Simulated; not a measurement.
W4CS8: geometry relaxation (part 1 of 3)

- system: W4CS8 (slab, 13 atoms in the cell)
- method: DFT PBE+D3(BJ), scalar-relativistic, plane waves, PAW, PAW set soft_1, spin-polarised

The structure derives from an entry of the Crystallography Open Database. The input holds or restrains some coordinates. Forces given for the steps count only the free coordinates. Figures and captions count atoms from 1; the log counts them from 0 in places.

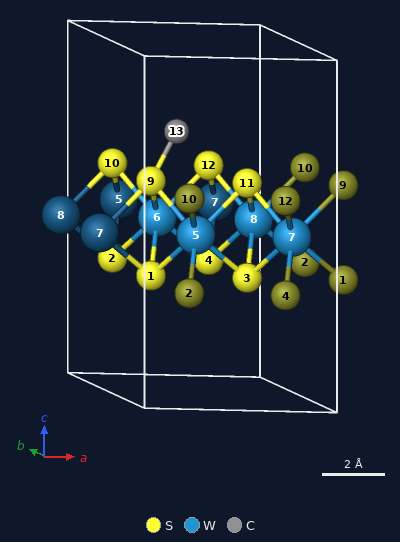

Figure 1. The starting structure (ball-and-stick view of the cell of the calculation, with the vacuum cut short, seen slightly off an axis; neighbours outside the cell are drawn fainter; atoms are numbered from 1 in the order of the input). An atom can appear more than once, as a periodic image. Near neighbours in the periodic cell (some may lie outside the picture): S has 3 W at 2.41 Å; W has 6 S at 2.41 Å; S has 1 C at 1.82 Å and 3 W at 2.41 Å; C has 1 S at 1.82 Å.

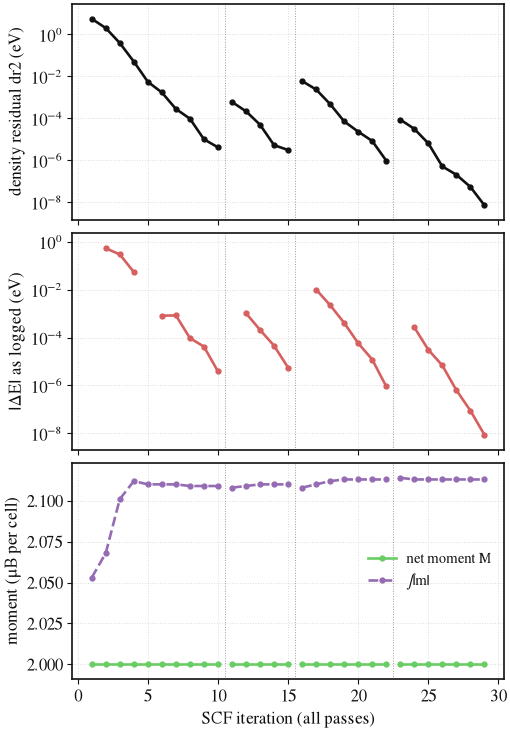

Figure 2. Convergence of the self-consistent field: density residual dr2, size of the energy change and magnetic moment against the SCF iteration. The dotted lines part the SCF passes of the relaxation: geometry steps, rejected trials and re-solves on a re-selected basis. The passes take 10, 5, 7 and 7 iterations. The net moment stays at 2.0 μB per cell.

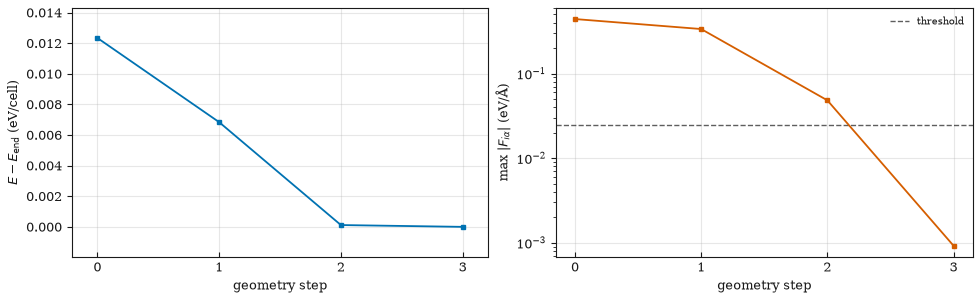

Figure 3. Progress of the restrained relaxation, step by step (the first geometry is step 0 here and step 1 in the log).

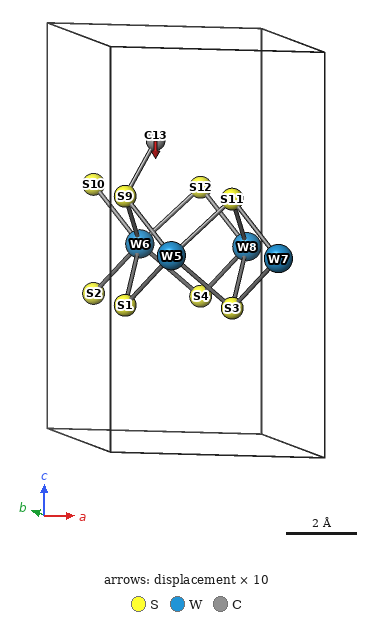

Figure 4. The starting structure with the displacements as red arrows, magnified 10 times (ball-and-stick view of the cell of the calculation, with the vacuum cut short, seen slightly off an axis). The atom that moves furthest is C13 (0.054 Å). S and W stay in place. The cell stays as it was. Among the contacts that change: S9–C13 1.817 → 1.771 Å. After 3 geometry steps the energy has fallen by 12.3 meV per cell of the calculation. Largest force component: 0.44 eV/Å at the start, 0.00092 eV/Å at the end. (Atoms are counted from 1 in the order of the input.)

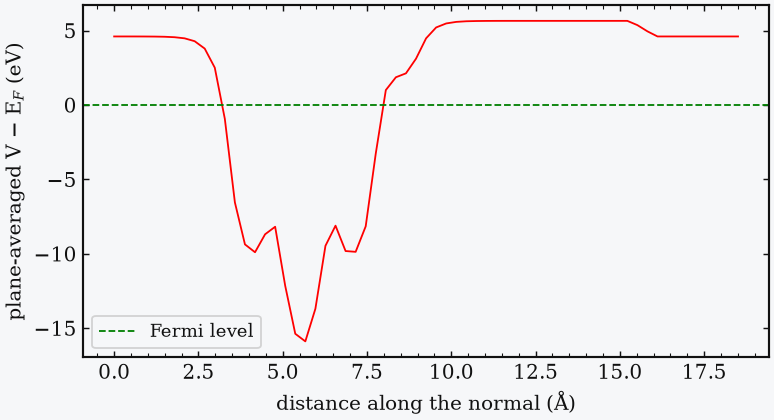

Figure 5. Plane average of the electrostatic potential energy of an electron across the cell, from the Fermi level. The vacuum level lies 5.66 eV above the Fermi level on the upper side and 4.61 eV on the lower.

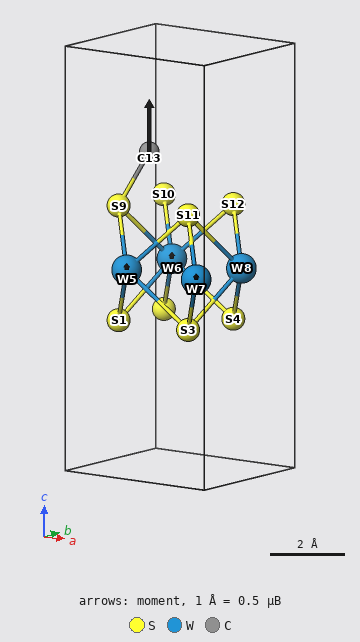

Figure 6. Magnetic moments of the sites as black arrows (ball-and-stick view of the cell of the calculation, with the vacuum cut short, seen slightly off an axis; atoms are numbered from 1 in the order of the input); small moments hardly show. The run is collinear, so the axis drawn is arbitrary. Site moments: C13 (0.73 μB); W5, W6 (0.10 μB); W7 (0.09 μB). They are counted near the atoms and needn't add up to the moment of the cell.

The input that produced these results follows, with the program's output.

Input
```yaml
crystal:
  lattice:
    - [6.3190914202, 0.0, 0.0]
    - [-3.1595457101, 5.4724936987, 0.0]
    - [0.0, 0.0, 18.6521286037]
  atoms:
    - { symbol: S, position: [0.1666666667, 0.3333333333, 0.2144527354] }
    - { symbol: S, position: [0.1666666667, 0.8333333333, 0.2144527354] }
    - { symbol: S, position: [0.6666666667, 0.3333333333, 0.2144527354] }
    - { symbol: S, position: [0.6666666667, 0.8333333333, 0.2144527354] }
    - { symbol: W, position: [0.3333333333, 0.1666666667, 0.298950557] }
    - { symbol: W, position: [0.3333333333, 0.6666666667, 0.298950557] }
    - { symbol: W, position: [0.8333333333, 0.1666666667, 0.298950557] }
    - { symbol: W, position: [0.8333333333, 0.6666666667, 0.298950557] }
    - { symbol: S, position: [0.1666666667, 0.3333333333, 0.3834483857] }
    - { symbol: S, position: [0.1666666667, 0.8333333333, 0.3834483857] }
    - { symbol: S, position: [0.6666666667, 0.3333333333, 0.3834483857] }
    - { symbol: S, position: [0.6666666667, 0.8333333333, 0.3834483857] }
    - { symbol: C, position: [0.3333333333, 0.4166666667, 0.4676797706], spin: 2.0 }
basis:
  ecutwfc: 420
kpoints:
  mp_grid: { grid: [6, 6, 1] }
hamiltonian:
  xc: pbe
  pseudopotentials: { kind: paw, paw: { folder: soft_1 } }
  dispersion: d3bj
scf:
  occupations: { method: gaussian, width: 0.05 }
output:
  forces: true
  eigenvalues: true
  populations: true
magnetization:
  spin_polarized: true
relax:
  adjacent_minimum: "off"
  f_tol: 0.025
  max_steps: 16
  constraints:
    - { sites: [0, 1, 2, 3, 4, 5, 6, 7, 8, 9, 10, 11] }
    - { sites: [12], fix: xy }
efield:
  axis: 3
  dipole_correction: true
  ramp_width: 0.04
```

Command:
```bash
dft run input.yaml --threads 4 --pin off --max-ram 12288MiB --backend cpu --events-out ev --progress --plain --runs-dir out
```

Log
```
Engine: dft, aarch64-unknown-linux-gnu
Pseudopotentials: kind: paw
Pseudopotential: S, paw, valence charge 6, recommended cutoff 420 eV (normal), [file]
Pseudopotential: W, paw, valence charge 14, recommended cutoff 420 eV (normal), [file]
Pseudopotential: C, paw, valence charge 4, recommended cutoff 420 eV (normal), [file]
Functional definition: PBE
  parameter kappa = 0.804
  parameter beta = 0.06672455060314922
  exchange = pbe_x(kappa = kappa, mu = beta*pi^2/3)
  correlation = pbe_c(beta = beta)
Crystal: 13 atoms, lattice volume = 645.013 Å³
Basis set: ecut = 420 eV, 12639 PW (Γ), exchange–correlation on 90×90×250 points (8 copies of the dense FFT grid, shifted against one another)
Bands: 68, of which v1, the nominal top of the filled ones, is band 54 counted from 1 (53 counted from 0)
Symmetry: 2 space group operations
k-points: 13 of 36 (time reversal used)
Non-local potential: S, projectors of the file, l = 0: 2, l = 1: 2, l = 2: 1
Non-local potential: W, projectors of the file, l = 0: 3, l = 1: 2, l = 2: 2, l = 3: 1
Non-local potential: C, projectors of the file, l = 0: 2, l = 1: 2, l = 2: 1
PAW form: soft (Blöchl's): semilocal exchange-correlation on the pseudo side does not see the compensation charge
PAW one-centre angular grid: S, 110 points (default); XC on 64 Gauss nodes
PAW one-centre angular grid: W, 590 points (default); XC on 64 Gauss nodes
PAW one-centre angular grid: C, 110 points (default); XC on 64 Gauss nodes
Initial density: superposition of atomic densities (neutral atoms: chi_scale 0, normalization atom)
Starting moments: Σ|m| = 2 μB on 1 of 13 sites
Initial wavefunctions: pseudopotential atomic-orbital guess
Functional: x = pbe(κ = 0.804, μ = 0.2195149727645171), c = pbe(β = 0.06672455060314922)
SCF iter   1: F=—  HF=-49019.491892 eV  |F-HF|=—  |Δ(HF+E_count)|=         —  Δρ=1.51e-2 (↑1.43e-2 ↓1.51e-2)  dr2=5.59e0  dr2_m=1.24e-1  M=2.000 μB ∫|m|=2.053 μB  β_m=1.00  ethr=3.10e-3  p=0.000 e·Å  D=2.69e-7 V/Å  ΔV_dip=-0.00 eV  dr2_dipole=2.77e-2  V_vac-E_F(+/−)=5.56/5.56 eV  ⟨swp⟩=9.4  Hψ=9719  notcnv=0
Mixer restart at iter 1: flushing history
efield: sawtooth ramp at fractional position 0.8211 (placed from the atoms, in the widest stretch of the axis that holds none; the zero of the levels goes with the place), width 0.0400; the density the first Hamiltonian is built on has a dipole p = 0.000 e·Å; the dipole correction subtracts the counter field D = 2.69e-7 V/Å, which shifts the + side's vacuum level by -0.00 eV against the − side's; the planar-averaged density in the ramp window peaks in size at 4.3e-7 e/Å³
preconditioner: auto → Resta (q_TF=auto, 2.026 Å⁻¹)  ε∞=3.1  [insulator: Δε(μ)=0.727 eV  Ē_g=8.714 eV  σ=0.050 eV  W_gap=1.00  n_scr=84 (ndim 8)  ℏωp=12.7 eV  f_vac=0.612  D(μ)=0.00/eV (n_scr^D=0)  ε∞_Penn≈3.1  vacuum switching on, ρ_ref=5.5e-3 e/Å³]
spin=Collinear: Resta preconditioning applied to the charge; magnetization (m = ρ↑ − ρ↓) channel mixes plain (no charge-response kernel on spin).
SCF iter   2: F=—  HF=-49018.964236 eV  |F-HF|=—  |Δ(HF+E_count)|=   5.28e-1  Δρ=8.87e-3 (↑8.40e-3 ↓8.87e-3)  dr2=2.02e0  dr2_m=1.04e-2  M=2.000 μB ∫|m|=2.068 μB  β_m=1.00  ethr=3.10e-3  p=-0.060 e·Å  D=-1.68e-2 V/Å  ΔV_dip=0.31 eV  dr2_dipole=1.15e-2  V_vac-E_F(+/−)=5.72/5.40 eV  ⟨swp⟩=3.0  Hψ=3059  notcnv=0  defer=177  κ⁻¹=1.0e0(r=1)
density mixer auto → broyden: gapped, with many states about μ (density of states about μ 0.26 of a free-electron gas's, 84 screened modes)
SCF iter   3: F=—  HF=-49018.670569 eV  |F-HF|=—  |Δ(HF+E_count)|=   2.94e-1  Δρ=4.26e-3 (↑4.26e-3 ↓4.26e-3)  dr2=3.90e-1  dr2_m=6.82e-4  M=2.000 μB ∫|m|=2.101 μB  β_m=1.00  ethr=1.87e-3  p=-0.125 e·Å  D=-3.52e-2 V/Å  ΔV_dip=0.66 eV  dr2_dipole=3.05e-3  V_vac-E_F(+/−)=5.71/5.06 eV  ⟨swp⟩=2.9  Hψ=2987  notcnv=0  defer=177  κ⁻¹=1.7e-1(r=2)
SCF iter   4: F=—  HF=-49018.616488 eV  |F-HF|=—  |Δ(HF+E_count)|=   5.41e-2  Δρ=1.78e-3 (↑1.78e-3 ↓1.78e-3)  dr2=5.09e-2  dr2_m=6.83e-4  M=2.000 μB ∫|m|=2.112 μB  β_m=1.00  ethr=3.61e-4  p=-0.173 e·Å  D=-4.87e-2 V/Å  ΔV_dip=0.91 eV  dr2_dipole=1.77e-4  V_vac-E_F(+/−)=5.69/4.79 eV  ⟨swp⟩=3.5  Hψ=3472  notcnv=0  defer=177  κ⁻¹=6.1e-3(r=3)
SCF iter   5: F=—  HF=-49018.614521 eV  |F-HF|=—  |Δ(HF+E_count)|=         —  Δρ=5.46e-4 (↑4.86e-4 ↓5.46e-4)  dr2=5.52e-3  dr2_m=1.34e-4  M=2.000 μB ∫|m|=2.110 μB  β_m=1.00  ethr=4.71e-5  p=-0.192 e·Å  D=-5.39e-2 V/Å  ΔV_dip=1.01 eV  dr2_dipole=3.13e-5  V_vac-E_F(+/−)=5.68/4.67 eV  ⟨swp⟩=2.2  Hψ=2800  notcnv=0  defer=179  κ⁻¹=6.1e-3(r=3)
SCF iter   6: F=—  HF=-49018.615332 eV  |F-HF|=—  |Δ(HF+E_count)|=   8.12e-4  Δρ=2.85e-4 (↑2.82e-4 ↓2.85e-4)  dr2=1.71e-3  dr2_m=7.16e-5  M=2.000 μB ∫|m|=2.110 μB  β_m=1.00  ethr=5.11e-6  p=-0.196 e·Å  D=-5.49e-2 V/Å  ΔV_dip=1.02 eV  dr2_dipole=3.93e-6  V_vac-E_F(+/−)=5.67/4.65 eV  ⟨swp⟩=2.3  Hψ=2816  notcnv=0  defer=179  κ⁻¹=3.0e-4(r=4)
SCF iter   7: F=—  HF=-49018.616173 eV  |F-HF|=—  |Δ(HF+E_count)|=   8.41e-4  Δρ=1.08e-4 (↑1.08e-4 ↓1.06e-4)  dr2=2.80e-4  dr2_m=5.80e-6  M=2.000 μB ∫|m|=2.110 μB  β_m=1.00  ethr=1.58e-6  p=-0.198 e·Å  D=-5.56e-2 V/Å  ΔV_dip=1.04 eV  dr2_dipole=9.47e-7  V_vac-E_F(+/−)=5.66/4.62 eV  ⟨swp⟩=2.0  Hψ=2753  notcnv=0  defer=179  κ⁻¹=3.9e-5(r=5)
SCF iter   8: F=—  HF=-49018.616268 eV  |F-HF|=—  |Δ(HF+E_count)|=   9.47e-5  Δρ=7.27e-5 (↑7.27e-5 ↓7.27e-5)  dr2=9.62e-5  dr2_m=1.46e-6  M=2.000 μB ∫|m|=2.109 μB  β_m=1.00  ethr=2.59e-7  p=-0.199 e·Å  D=-5.59e-2 V/Å  ΔV_dip=1.04 eV  dr2_dipole=8.81e-9  V_vac-E_F(+/−)=5.65/4.61 eV  ⟨swp⟩=2.0  Hψ=2554  notcnv=0  defer=179  κ⁻¹=2.2e-5(r=6)
SCF iter   9: F=—  HF=-49018.616310 eV  |F-HF|=—  |Δ(HF+E_count)|=   4.18e-5  Δρ=2.47e-5 (↑2.35e-5 ↓2.47e-5)  dr2=1.00e-5  dr2_m=9.35e-7  M=2.000 μB ∫|m|=2.109 μB  β_m=1.00  ethr=8.91e-8  p=-0.200 e·Å  D=-5.60e-2 V/Å  ΔV_dip=1.04 eV  dr2_dipole=1.29e-7  V_vac-E_F(+/−)=5.64/4.60 eV  ⟨swp⟩=2.0  Hψ=2669  notcnv=0  defer=179  κ⁻¹=2.9e-6(r=7)
SCF iter  10: F=-49018.616312 eV  HF=-49018.616314 eV  |F-HF|=1.35e-6  |Δ(HF+E_count)|=   3.85e-6  Δρ=1.32e-5 (↑1.30e-5 ↓1.32e-5)  dr2=4.12e-6  dr2_m=1.22e-7  M=2.000 μB ∫|m|=2.109 μB  ethr=9.26e-9  p=-0.200 e·Å  D=-5.61e-2 V/Å  ΔV_dip=1.05 eV  dr2_dipole=2.90e-7  V_vac-E_F(+/−)=5.64/4.60 eV  ⟨swp⟩=15.0  Hψ=9618  notcnv=0
SCF 1 converged in 10 iterations: F = -49018.616312 eV  dr2 = 4.12e-6
  greatest PAW one-centre occupation: 0.999 electrons in one spin orbital (limit 2), on the W atom at site 7 (counted from 0), in its partial waves of l = 0
relax step   1: F+E_penalty+E_count = -49018.61631238 eV  Δ(F+E_penalty+E_count) = +0.000e0 eV  max|allowed force component| = 4.414e-1 eV/Å  Δτ_max = 0.0000 Å  (10 SCF iters, dr2 threshold 1.56e-5 eV, accepted)
Initial density: handed on by an earlier stage of this run
Starting moments: Σ|m| = 2 μB on 1 of 13 sites; this step starts from the density that it was given
Initial wavefunctions: those handed on with the density
iter 1 solved again at ethr=5.74e-7 eV; its pass at ethr=3.10e-3 eV (dr2=6.19e-4 eV) is discarded
```

The PBE+D3(BJ) relaxation behind this (13 atoms in its input) needed 3.6 min of wall time on 4 threads of Arm Neoverse N1, with a peak memory of 1.8 GiB. The host was shared, and the program was a development build.
